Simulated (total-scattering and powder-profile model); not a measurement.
# What X-rays and neutrons weigh differently in CaV₂O₄

CaV₂O₄ in the orthorhombic space group Pnma; a = 9.200 Å, b = 3.010 Å and c = 10.660 Å. Both functions were computed from this structure, cut at Q = 22 Å⁻¹.

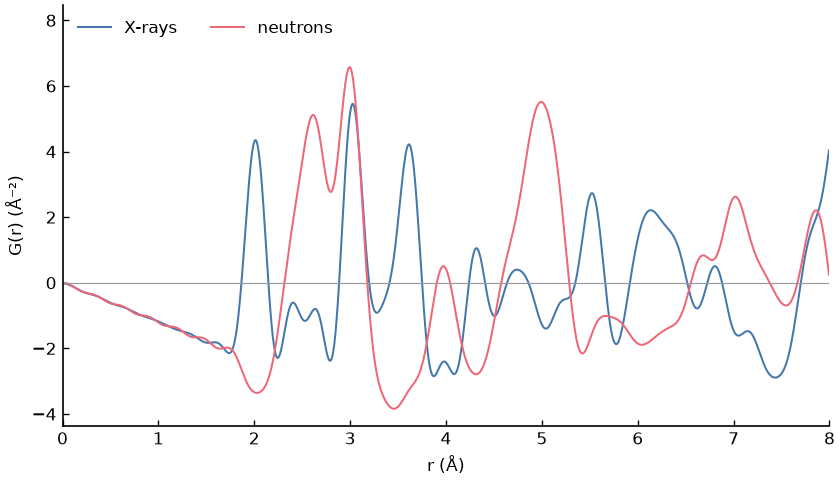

Every pair of atoms contributes at the same distance to both curves, but not with the same weight, since it counts by the product of what both atoms scatter. V–V pairs, nearest at 3.01 Å, have a weight of 2.70 with X-rays and 0.01 with neutrons (1 would be a pair of average scatterers). X-rays weigh atoms by their electrons (V 23, Ca 20 and O 8), neutrons by nuclear scattering lengths (V −0.4 fm, Ca 4.7 fm and O 5.8 fm).
